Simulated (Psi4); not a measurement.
# PBE/cc-pVTZ run of CH4S (methanethiol)

What is the vertical singlet–triplet gap of CH4S (methanethiol) at PBE/cc-pVTZ? 

Program for the calculation: Psi4 1.11.

1 further run of the same task is left out (set aside as unsound or not needed).

**Measured values to compare with.**

NIST CCCBDB quotes, for the gas: dipole moment 1.52 D.

How close the calculation comes is told below.

## Step 1: The structure to begin with

CH4S has 6 atoms, charge 0, and is taken as a singlet. As SMILES, `CS`. The shape is that of a PBE0-D4/def2-TZVP optimisation.

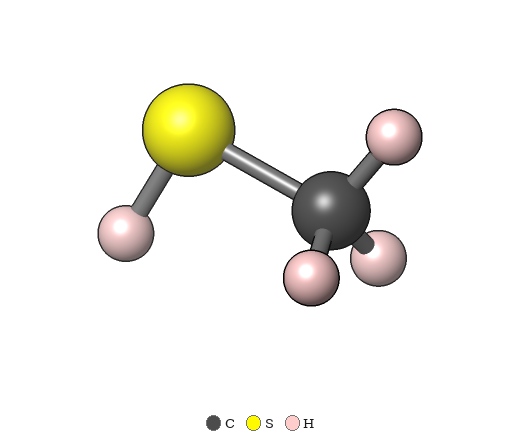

The structure, seen from a chosen angle (carbon dark grey, sulfur yellow, hydrogen pink).

## Step 2: Energy and gradient at PBE/cc-pVTZ

input.dat reads:

```
memory 1600 mb

molecule mol {
  C
  S 1 1.806122
  H 1 1.089289 2 111.52958
  H 1 1.090036 3 108.56953 2 116.64581
  H 1 1.08929 3 110.29746 4 118.84475
  H 2 1.341756 1 97.1245 3 -61.90743
  symmetry c1
  no_reorient
  no_com
}

set basis cc-pVTZ
set puream true
set e_convergence 1e-09
set d_convergence 1e-08
set scf_type pk
set dft_radial_points 99
set dft_spherical_points 590

energy_value, wavefunction = gradient('pbe', return_wfn=True)
oeprop(wavefunction, 'LOWDIN_CHARGES', 'MULLIKEN_CHARGES', 'MAYER_INDICES', title='PBE')
```

Run with:

```console
psi4 input.dat output.dat -n 1
```

output.dat, shortened:

```text
[...]
  Running in c1 symmetry.
[...]
  Nuclear repulsion =   56.535155535086560
[...]
  Multiplicity = 1
[...]
  Nalpha       = 13
  Nbeta        = 13
[...]
    Number of basis functions: 120
[...]
   @RKS iter   1:  -438.19750060114666   -2.90747e-02   6.56077e-03 DIIS/ADIIS
[...]
   @RKS iter  11:  -438.49785790524584   -5.05906e-12   4.02417e-09 DIIS
[...]
    Orbital Energies [Eh]
    ---------------------
    Doubly Occupied:
       1A    -88.074449     2A     -9.913184     3A     -7.673552
       4A     -5.697442     5A     -5.693392     6A     -5.685755
       7A     -0.713003     8A     -0.583058     9A     -0.406214
      10A     -0.384982    11A     -0.352470    12A     -0.295821
      13A     -0.202656
[...]
  @RKS Final Energy:  -438.49785790524584
   => Energetics <=
    Nuclear Repulsion Energy =             56.5351555350865596
    One-Electron Energy =                -715.7856226318572226
    Two-Electron Energy =                 253.0885309073194662
    DFT Exchange-Correlation Energy =     -32.3359217157946404
    Empirical Dispersion Energy =           0.0000000000000000
    VV10 Nonlocal Energy =                  0.0000000000000000
    Total Energy =                       -438.4978579052458372
[...]
 Multipole Moments:
 ------------------------------------------------------------------------------------
     Multipole            Electronic (a.u.)      Nuclear  (a.u.)        Total (a.u.)
 ------------------------------------------------------------------------------------
 L = 1.  Multiply by 2.5417464519 to convert [e a0] to [Debye]
 Dipole X            :         -0.6879487            0.9378849            0.2499363
 Dipole Y            :         -0.3672155            0.5006280            0.1334125
 Dipole Z            :          3.2142116           -3.7489158           -0.5347042
 Magnitude           :                                                    0.6051245
[...]
  -Total Gradient:
     Atom            X                  Y                   Z
    ------   -----------------  -----------------  -----------------
       1       -0.000418188947    -0.000222703093     0.003600192968
       2        0.006011422298     0.003208893619    -0.007902869905
       3        0.000029160491    -0.003873766216     0.001937138314
       4        0.003422245731     0.001826607746     0.001226138124
       5       -0.003201909497     0.002179702492     0.001936704504
       6       -0.005842575037    -0.003118651810    -0.000797975554
[...]
  Mulliken Charges: (a.u.)
   Center  Symbol    Alpha    Beta     Spin     Total
       1     C     3.14338  3.14338  0.00000 -0.28676
       2     S     8.07756  8.07756  0.00000 -0.15511
       3     H     0.44119  0.44119  0.00000  0.11762
       4     H     0.44188  0.44188  0.00000  0.11624
       5     H     0.44119  0.44119  0.00000  0.11761
       6     H     0.45479  0.45479  0.00000  0.09041
   Total alpha = 13.00000, Total beta = 13.00000, Total charge = -0.00000
  Lowdin Charges: (a.u.)
   Center  Symbol    Alpha    Beta     Spin     Total
[...]
```

Wall time 28 s (1 thread of Intel Xeon 6975P-C (Granite Rapids), shared host); peak memory 0.94 GiB.

## Step 3: The triplet

input.json reads:

```json
{
 "schema_name": "qcschema_input",
 "schema_version": 1,
 "molecule": {
  "schema_name": "qcschema_molecule",
  "schema_version": 2,
  "symbols": ["C", "S", "H", "H", "H", "H"],
  "geometry": [-0.27350006, -0.53386653, -0.70885517, 1.06769526, 0.07927401, 2.36918744, -2.23671764, 0.07626935, -0.81260113, -0.20681163, -2.57635811, -0.9673886, 0.82966536, 0.35247172, -2.20374191, 0.81964981, 2.60224736, 2.32339937],
  "molecular_charge": 0,
  "molecular_multiplicity": 3,
  "fix_symmetry": "c1"
 },
 "driver": "gradient",
 "model": {
  "method": "pbe",
  "basis": "cc-pVTZ"
 },
 "keywords": {
  "reference": "uks",
  "puream": true,
  "e_convergence": 1e-09,
  "d_convergence": 1e-08,
  "scf_type": "pk",
  "dft_radial_points": 99,
  "dft_spherical_points": 590,
  "maxiter": 100,
  "scf_properties": ["DIPOLE", "WIBERG_LOWDIN_INDICES", "LOWDIN_CHARGES"]
 }
}
```

Run with:

```console
psi4 --qcschema input.json -n 1 --memory 1600MB
```

stdout, shortened:

```text
[...]
  Running in c1 symmetry.
[...]
  Nuclear repulsion =   56.535149735400488
[...]
  Multiplicity = 3
[...]
  Nalpha       = 14
  Nbeta        = 12
[...]
    Number of basis functions: 120
[...]
   @UKS iter   1:  -437.89794509588194    2.70481e-01   7.55748e-03 ADIIS/DIIS
[...]
   @UKS iter  14:  -438.31426390496847   -2.27374e-12   3.50948e-09 DIIS
[...]
   @S^2 Observed:                2.003592969E+00
[...]
  @UKS Final Energy:  -438.31426390496847
   => Energetics <=
    Nuclear Repulsion Energy =             56.5351497354004877
    One-Electron Energy =                -714.5002448708660268
    Two-Electron Energy =                 251.9510945772110801
    DFT Exchange-Correlation Energy =     -32.3002633467140257
    Empirical Dispersion Energy =           0.0000000000000000
    VV10 Nonlocal Energy =                  0.0000000000000000
    Total Energy =                       -438.3142639049684703
[...]
 Multipole Moments:
 ------------------------------------------------------------------------------------
     Multipole            Electronic (a.u.)      Nuclear  (a.u.)        Total (a.u.)
 ------------------------------------------------------------------------------------
 L = 1.  Multiply by 2.5417464519 to convert [e a0] to [Debye]
 Dipole X            :          1.5495445           -1.6301966           -0.0806521
 Dipole Y            :         -0.5137034            0.3687492           -0.1449541
 Dipole Z            :          3.3135407           -3.5201016           -0.2065608
 Magnitude           :                                                    0.2649223
[...]
  -Total Gradient:
     Atom            X                  Y                   Z
    ------   -----------------  -----------------  -----------------
       1        0.004372640318     0.001918065635     0.010019258326
       2       -0.026528272412     0.080886378373    -0.042413288830
       3        0.011158435220    -0.010410978255     0.001322027483
       4       -0.001893748151     0.004163575207    -0.003347669615
       5       -0.004692273478    -0.011838672507     0.008512745626
       6        0.017583100623    -0.064718090382     0.025906722359
[...]
```

The result, in JSON:

```text
{
 "driver": "gradient",
 "model": {
  "method": "pbe",
  "basis": "cc-pVTZ"
 },
 "success": true,
 "return_result": [0.004372640317913637, 0.0019180656351519346, 0.010019258325715485, -0.02652827241221397, 0.08088637837255852, -0.0424132888302268, 0.011158435219564666, -0.010410978254744074, 0.0013220274825276167, -0.001893748150966648, 0.004163575207240783, -0.003347669615466606, -0.004692273478022119, -0.011838672507011816, 0.008512745625585738, 0.01758310062323144, -0.06471809038183854, 0.025906722358863404],
 "properties": {
  "calcinfo_nbasis": 120,
  "calcinfo_nmo": 120,
  "calcinfo_nalpha": 14,
  "calcinfo_nbeta": 12,
  "calcinfo_natom": 6,
  "nuclear_repulsion_energy": 56.53514973540049,
  "return_energy": -438.31426390496847,
  "return_gradient": [0.004372640317913637, 0.0019180656351519346, 0.010019258325715485, -0.02652827241221397, 0.08088637837255852, -0.0424132888302268, 0.011158435219564666, -0.010410978254744074, 0.0013220274825276167, -0.001893748150966648, 0.004163575207240783, -0.003347669615466606, -0.004692273478022119, -0.011838672507011816, 0.008512745625585738, 0.01758310062323144, -0.06471809038183854, 0.025906722358863404],
  "scf_one_electron_energy": -714.500244870866,
  "scf_two_electron_energy": 251.95109457721108,
  "scf_xc_energy": -32.300263346714026,
  "scf_dipole_moment": [-0.08065210190866035, -0.14495414121848427, -0.2065608477703922],
  "scf_total_energy": -438.31426390496847,
  "scf_total_gradient": [0.004372640317913637, 0.0019180656351519346, 0.010019258325715485, -0.02652827241221397, 0.08088637837255852, -0.0424132888302268, 0.011158435219564666, -0.010410978254744074, 0.0013220274825276167, -0.001893748150966648, 0.004163575207240783, -0.003347669615466606, -0.004692273478022119, -0.011838672507011816, 0.008512745625585738, 0.01758310062323144, -0.06471809038183854, 0.025906722358863404],
  "scf_iterations": 14
 }
}
```

Run time: 40 s. Hardware: 1 thread of Intel Xeon 6975P-C (Granite Rapids), shared host; peak memory 0.94 GiB.

## Step 4: Results

Level: PBE/cc-pVTZ.

| quantity | value |
| --- | --- |
| singlet: total energy | -438.49786 Eh |
| singlet: dipole moment | 1.54 D |
| singlet: HOMO energy | -5.51 eV |
| singlet: LUMO energy | -0.37 eV |
| singlet: HOMO–LUMO gap | 5.15 eV |
| singlet: largest force on an atom | 0.537 eV/Å |
| triplet: total energy | -438.31426 Eh |
| triplet: dipole moment | 0.67 D |
| triplet: HOMO energy (highest over α and β) | -1.28 eV |
| triplet: ⟨S²⟩ | 2.004 |
| triplet: largest force on an atom | 4.891 eV/Å |
| vertical energy of the triplet above the singlet | 4.996 eV |

**Reading.** At this shape the triplet lies 5.00 eV (482 kJ/mol) above the singlet. The largest force (singlet) is 0.54 eV/Å: the shape isn't a stationary point for this species at this level. At PBE/cc-pVTZ: Experiment gives 1.52 D for the dipole moment (NIST CCCBDB), so the computed value is 0.02 D (1.2 %) too high.
